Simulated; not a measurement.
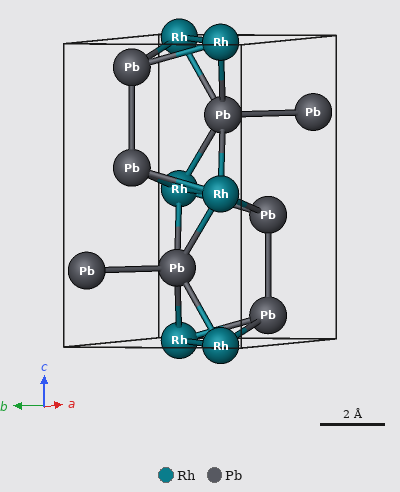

Fig. 1: The structure as given in the input (ball-and-stick view of the reduced cell, seen at an oblique angle). An atom can appear more than once, as a periodic image.

## RhPb$_{2}$: single-point calculation

The run: single-point calculation of RhPb$_{2}$ (12 atoms in the cell). Method and program: DFT PBE, scalar-relativistic, plane waves, PAW, no spin polarisation.

The structure derives from an entry of the Crystallography Open Database. It belongs to a series of runs on one base structure; here: the relaxed cell repeated 2 times.

## Input
```yaml
crystal:
  lattice:
    - [-3.4032267946, -3.4032267946, -2.9604076737]
    - [-3.4032267946, -3.4032267946, 2.9604076737]
    - [-6.8064535892, 6.8064535892, 0.0]
  atoms:
    - { symbol: Rh, position: [0.25, 0.75, 0.5] }
    - { symbol: Rh, position: [0.75, 0.25, 0.0] }
    - { symbol: Rh, position: [0.75, 0.25, 0.5] }
    - { symbol: Rh, position: [0.25, 0.75, 0.0] }
    - { symbol: Pb, position: [0.0842808447, 0.0842808447, 0.75] }
    - { symbol: Pb, position: [0.5842808447, 0.5842808447, 0.25] }
    - { symbol: Pb, position: [0.25, 0.25, 0.4157191553] }
    - { symbol: Pb, position: [0.75, 0.75, 0.9157191553] }
    - { symbol: Pb, position: [0.9157191553, 0.9157191553, 0.25] }
    - { symbol: Pb, position: [0.4157191553, 0.4157191553, 0.75] }
    - { symbol: Pb, position: [0.75, 0.75, 0.5842808447] }
    - { symbol: Pb, position: [0.25, 0.25, 0.0842808447] }
basis:
  ecutwfc: 420
kpoints:
  mp_grid: { grid: [9, 9, 5] }
hamiltonian:
  xc: pbe
scf:
  occupations: { method: gaussian, width: 0.15 }
output:
  forces: true
  stress: true
  eigenvalues: true
```

Run on 2 threads of Arm Neoverse V1, 16 GiB of memory available, shared host.

Launched with:
```bash
dft run input.yaml --threads 2 --pin off --max-ram 5120MiB --backend cpu --events-out ev --progress --plain --runs-dir out
```

## The program's output
```
Engine: dft, aarch64-unknown-linux-gnu
Pseudopotentials: kind: paw
Pseudopotential: Rh, paw, valence charge 17, recommended cutoff 420 eV (normal), Rh.paw
Pseudopotential: Pb, paw, valence charge 14, recommended cutoff 420 eV (normal), Pb.paw
Functional definition: PBE
  parameter kappa = 0.804
  parameter beta = 0.06672455060314922
  exchange = pbe_x(kappa = kappa, mu = beta*pi^2/3)
  correlation = pbe_c(beta = beta)
Crystal: 12 atoms, lattice volume = 274.298 Å³
Basis set: ecut = 420 eV, 5349 PW (Γ), exchange–correlation on 80×80×144 points (8 copies of the dense FFT grid, shifted against one another)
Bands: 108, of which v1, the nominal top of the filled ones, is band 90 counted from 1 (89 counted from 0)
Symmetry: 16 space group operations
Space group: I4/mcm (ITA 140), of the structure as read, at distance tolerance 6.5e-5 Å
k-points: 75 of 405
Non-local potential: Rh, projectors of the file, l = 0: 3, l = 1: 2, l = 2: 2, l = 3: 1
Non-local potential: Pb, projectors of the file, l = 0: 2, l = 1: 2, l = 2: 2, l = 3: 2
PAW form: soft (Blöchl's): semilocal exchange-correlation on the pseudo side does not see the compensation charge
PAW one-centre angular grid: Rh, 590 points (default); XC on 64 Gauss nodes
PAW one-centre angular grid: Pb, 590 points (default); XC on 64 Gauss nodes
Initial density: superposition of atomic densities (neutral atoms: chi_scale 0, normalization atom), corrected by the library's trained network
Initial wavefunctions: pseudopotential atomic-orbital guess
Functional: x = pbe(κ = 0.804, μ = 0.2195149727645171), c = pbe(β = 0.06672455060314922)
SCF iter   1: F=—  HF=-120863.578583 eV  |F-HF|=—  |Δ(HF+E_count)|=         —  Δρ=3.00e-3  dr2=1.87e-2  ethr=1.77e-3  ⟨swp⟩=7.6  Hψ=35635  notcnv=0  defer=28
preconditioner: auto → Kerker (q_TF=auto, 2.543 Å⁻¹)  [metal: Δε(μ)=0.016 eV  Ē_g=13.805 eV  σ=0.150 eV  W_gap=0.06  n_scr=74 (ndim 8)  ℏωp=27.3 eV  f_vac=0.000  D(μ)=6.86/eV (n_scr^D=38)]
SCF iter   2: F=—  HF=-120863.579827 eV  |F-HF|=—  |Δ(HF+E_count)|=   1.24e-3  Δρ=1.67e-3  dr2=7.71e-3  ethr=1.04e-5  ⟨swp⟩=2.3  Hψ=12902  notcnv=0  defer=28
SCF iter   3: F=—  HF=-120863.578903 eV  |F-HF|=—  |Δ(HF+E_count)|=   9.24e-4  Δρ=3.55e-4  dr2=6.49e-4  ethr=4.28e-6  ⟨swp⟩=2.0  Hψ=9875  notcnv=0  defer=28
SCF iter   4: F=—  HF=-120863.578779 eV  |F-HF|=—  |Δ(HF+E_count)|=   1.24e-4  Δρ=1.00e-4  dr2=3.67e-5  ethr=3.61e-7  ⟨swp⟩=2.0  Hψ=9912  notcnv=0  defer=28
SCF iter   5: F=—  HF=-120863.579034 eV  |F-HF|=—  |Δ(HF+E_count)|=   2.55e-4  Δρ=3.24e-5  dr2=4.33e-6  ethr=2.04e-8  ⟨swp⟩=2.2  Hψ=11007  notcnv=0  defer=28
SCF iter   6: F=—  HF=-120863.579035 eV  |F-HF|=—  |Δ(HF+E_count)|=   4.66e-7  Δρ=8.82e-6  dr2=2.13e-7  ethr=2.40e-9  ⟨swp⟩=2.0  Hψ=9964  notcnv=0  defer=28
SCF iter   7: F=-120863.579035 eV  HF=-120863.579035 eV  |F-HF|=3.46e-9  |Δ(HF+E_count)|=   2.45e-8  Δρ=2.45e-6  dr2=1.95e-8  ethr=5.56e-11  ⟨swp⟩=10.2  Hψ=39266  notcnv=0
SCF 1 converged in 7 iterations: F = -120863.579035 eV  dr2 = 1.95e-8
  greatest PAW one-centre occupation: 1.000 electrons in one spin orbital (limit 2), on the Rh atom at site 3 (counted from 0), in its partial waves of l = 0
SCF converged after 7 iterations
Free energy (F): -120863.579035 eV
Harris-Foulkes:  -120863.579035 eV  (|F-HF|=3.46e-9)
Internal energy: -120863.501089 eV  (E = F + TS)
E sigma→0 (E₀):  -120863.540062 eV
Entropy (-TS):   -0.077945 eV (-6.495 meV/atom)
Fermi energy:    14.191593 eV
--- Per-component energies (eV) ---
  E_band       = -759.898913
  E_kinetic    = 4627.076025
  E_local      = -16457.538271  (includes V_loc(G=0)·N_el)
  E_nonlocal   = 4234.737263
  E_hartree    = 6407.240667
  E_xc         = -2649.383072
  E_vxc        = -2170.050733  (∫ρ·V_xc dr)
  E_paw        = -97620.943767  (= ΣΔE_a)
  E_vpaw       = -3808.609618  (= ΣTr[D̂ρ^β])
  E_aug_tail   = 0.004051  (compensation charges beyond the density's cutoff)
  E_ewald      = -19404.693987
  E_smearing   = -0.077945  (= −TS)
  E_closure    = -0.000000  (closes the sum)
  Σ components = -120863.579035   (vs F -120863.579035, Δ=0.00e0)
--- Forces (eV/Å), atoms counted from 1 ---
  atom   1  Rh     0.00000000     0.00000000     0.00000000
  atom   2  Rh     0.00000000     0.00000000     0.00000000
  atom   3  Rh    -0.00000000     0.00000000     0.00000000
  atom   4  Rh    -0.00000000     0.00000000     0.00000000
  atom   5  Pb     0.00374677     0.00374677     0.00000000
  atom   6  Pb     0.00374677     0.00374677     0.00000000
  atom   7  Pb     0.00217563    -0.00217563    -0.00000000
  atom   8  Pb     0.00217563    -0.00217563    -0.00000000
  atom   9  Pb    -0.00374677    -0.00374677    -0.00000000
  atom  10  Pb    -0.00374677    -0.00374677    -0.00000000
  atom  11  Pb    -0.00217563     0.00217563    -0.00000000
  atom  12  Pb    -0.00217563     0.00217563    -0.00000000
  max |Σ_I F_I| component: 1.39e-17 eV/Å
--- Stress (GPa, compression-positive) ---
       -0.012374      -0.013100       0.000000
       -0.013100      -0.012374       0.000000
        0.000000       0.000000       0.118949
  P = ⅓ Tr σ = 0.0314 GPa (0.314 kbar)
--- Band table (eV; the first three rows and the last of 75) ---
  k-point 0: bands = ["-63.6004", "-63.6004", "-63.5897", "-63.5897", "-31.6241", "-31.6238", "-31.5364", "-31.5358", "-31.5357", "-31.5356", "-31.5216", "-31.5216", "-31.5216", "-31.5216", "-31.4775", "-31.4774", "-2.8377", "-2.7957", "-2.7923", "-2.7700", "-2.7695", "-2.7656", "-2.7360", "-2.7306", "-2.7300", "-2.7262", "-2.7211", "-2.7057", "-2.6847", "-2.6716", "-2.6705", "-2.6701", "-2.6685", "-2.6457", "-2.6328", "-2.6105", "-2.6007", "-2.5984", "-2.5960", "-2.5618", "-2.5602", "-2.5529", "-2.5508", "-2.5336", "-2.5308", "-2.5245", "-2.5169", "-2.5156", "-2.5143", "-2.5133", "-2.4661", "-2.4623", "-2.4615", "-2.4452", "-2.4373", "-2.4341", "2.4890", "3.8840", "4.5041", "6.2730", "6.3108", "7.1289", "7.1301", "7.3509", "10.7414", "10.7629", "10.8446", "10.9694", "11.0959", "11.1958", "11.1958", "11.2697", "11.2722", "11.6229", "11.7229", "11.7305", "11.9749", "12.3452", "12.5349", "12.5362", "12.6592", "12.8453", "12.8753", "13.0701", "13.1391", "13.2321", "13.2349", "13.2517", "13.3552", "13.3833", "13.3835", "14.2493", "14.2496", "14.6082", "14.7276", "14.9706", "15.4479", "15.4679", "16.2763", "18.0084", "18.1398", "18.4934", "18.6214", "19.0579", "19.2126", "19.2127", "19.7892", "19.9137"]
  k-point 1: bands = ["-63.6004", "-63.6004", "-63.5897", "-63.5897", "-31.6241", "-31.6239", "-31.5363", "-31.5358", "-31.5357", "-31.5357", "-31.5216", "-31.5216", "-31.5216", "-31.5216", "-31.4774", "-31.4774", "-2.8412", "-2.8007", "-2.7916", "-2.7657", "-2.7649", "-2.7599", "-2.7555", "-2.7391", "-2.7261", "-2.7238", "-2.7187", "-2.7026", "-2.6773", "-2.6769", "-2.6708", "-2.6599", "-2.6562", "-2.6440", "-2.6337", "-2.6138", "-2.6117", "-2.5896", "-2.5878", "-2.5759", "-2.5750", "-2.5623", "-2.5415", "-2.5317", "-2.5239", "-2.5164", "-2.5151", "-2.5149", "-2.5117", "-2.5100", "-2.4708", "-2.4689", "-2.4656", "-2.4442", "-2.4390", "-2.4327", "2.5576", "3.5368", "4.9228", "6.2415", "6.3168", "7.0092", "7.1494", "7.3278", "10.6365", "10.6982", "10.8492", "10.8681", "11.1300", "11.2393", "11.3072", "11.3240", "11.3611", "11.5352", "11.5971", "11.8532", "12.0477", "12.2544", "12.3450", "12.4894", "12.5961", "12.8075", "12.8442", "13.0281", "13.0312", "13.1595", "13.3334", "13.3523", "13.3538", "13.4713", "13.6940", "14.1398", "14.4224", "14.5989", "15.0102", "15.1851", "15.3256", "15.6772", "16.3501", "17.8704", "18.0833", "18.0891", "18.3646", "18.3993", "18.5798", "19.6516", "19.7407", "19.7550"]
  k-point 2: bands = ["-63.6004", "-63.6004", "-63.5897", "-63.5897", "-31.6240", "-31.6239", "-31.5361", "-31.5359", "-31.5357", "-31.5357", "-31.5216", "-31.5216", "-31.5216", "-31.5216", "-31.4774", "-31.4774", "-2.8396", "-2.8239", "-2.7796", "-2.7665", "-2.7660", "-2.7610", "-2.7503", "-2.7309", "-2.7284", "-2.7209", "-2.7173", "-2.7147", "-2.6753", "-2.6728", "-2.6706", "-2.6695", "-2.6409", "-2.6249", "-2.6188", "-2.6160", "-2.6131", "-2.6031", "-2.5960", "-2.5904", "-2.5771", "-2.5682", "-2.5294", "-2.5259", "-2.5205", "-2.5198", "-2.5190", "-2.5132", "-2.4983", "-2.4936", "-2.4832", "-2.4805", "-2.4690", "-2.4596", "-2.4322", "-2.4307", "2.7622", "3.0966", "5.5336", "6.0046", "6.4576", "6.7189", "7.2016", "7.2696", "10.4539", "10.4641", "10.9295", "11.0203", "11.1041", "11.3722", "11.4046", "11.4251", "11.5142", "11.5180", "11.6206", "11.6694", "11.9596", "12.1485", "12.3116", "12.3569", "12.4065", "12.6317", "12.8333", "12.8408", "13.2136", "13.2728", "13.2847", "13.3444", "13.3499", "13.6318", "13.9824", "14.1414", "14.3648", "14.9536", "15.1916", "15.4534", "15.8228", "16.2269", "16.4359", "16.9899", "17.6246", "17.6278", "17.7901", "17.8477", "18.3369", "18.8427", "20.0313", "20.3940"]
  k-point 74: bands = ["-63.6001", "-63.6001", "-63.5900", "-63.5900", "-31.6199", "-31.6198", "-31.5359", "-31.5359", "-31.5356", "-31.5354", "-31.5221", "-31.5221", "-31.5220", "-31.5220", "-31.4819", "-31.4819", "-2.8364", "-2.8342", "-2.8218", "-2.8139", "-2.7979", "-2.7959", "-2.7402", "-2.7357", "-2.7205", "-2.7090", "-2.6881", "-2.6851", "-2.6752", "-2.6740", "-2.6538", "-2.6512", "-2.6502", "-2.6434", "-2.6385", "-2.6221", "-2.6032", "-2.5936", "-2.5809", "-2.5805", "-2.5624", "-2.5520", "-2.5386", "-2.5291", "-2.5225", "-2.5115", "-2.5111", "-2.5069", "-2.4881", "-2.4881", "-2.4735", "-2.4710", "-2.4547", "-2.4494", "-2.4396", "-2.4327", "4.1810", "4.4901", "4.7805", "5.0094", "5.7863", "5.9366", "6.6060", "7.0095", "9.7155", "9.8119", "10.0938", "10.2598", "10.4335", "10.5578", "10.7952", "10.8590", "11.5418", "11.6027", "11.6929", "11.7331", "12.0955", "12.2549", "12.4144", "12.5205", "12.7425", "12.9657", "13.0949", "13.1146", "13.2362", "13.2437", "13.3372", "13.5170", "13.9181", "14.3407", "14.6020", "14.8157", "15.6218", "15.7340", "16.0259", "16.0384", "16.5432", "17.5720", "18.1275", "18.1707", "18.6471", "18.7956", "18.9185", "19.0207", "19.3163", "19.5173", "19.6787", "19.8250"]
```

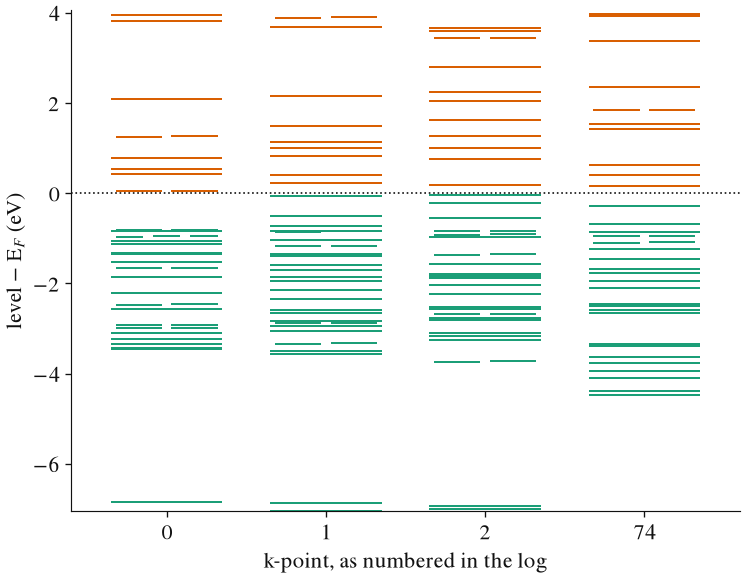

Fig. 2: Kohn–Sham levels near the Fermi level (dotted) at the few k-points that the log prints; levels within 0.02 eV of each other stand side by side. The system is metallic on the full mesh.

## Summary

| quantity | value |
| --- | --- |
| outcome | converged |
| space group (tolerance 0.01 Å) | I4/mcm (140) |
| electrons treated | 180 |
| free energy | −120863.5790 eV |
| Fermi energy | 14.192 eV |
| gap on the k-point mesh | none (metallic) |
| pressure | 0.03 GPa |
| largest force (length of the vector) | 0.005 eV/Å |
| wall time | 66 s (CPU time 2.2 min) |
| peak memory | 1.6 GiB |

Spin–orbit coupling is left out, which matters for Pb.
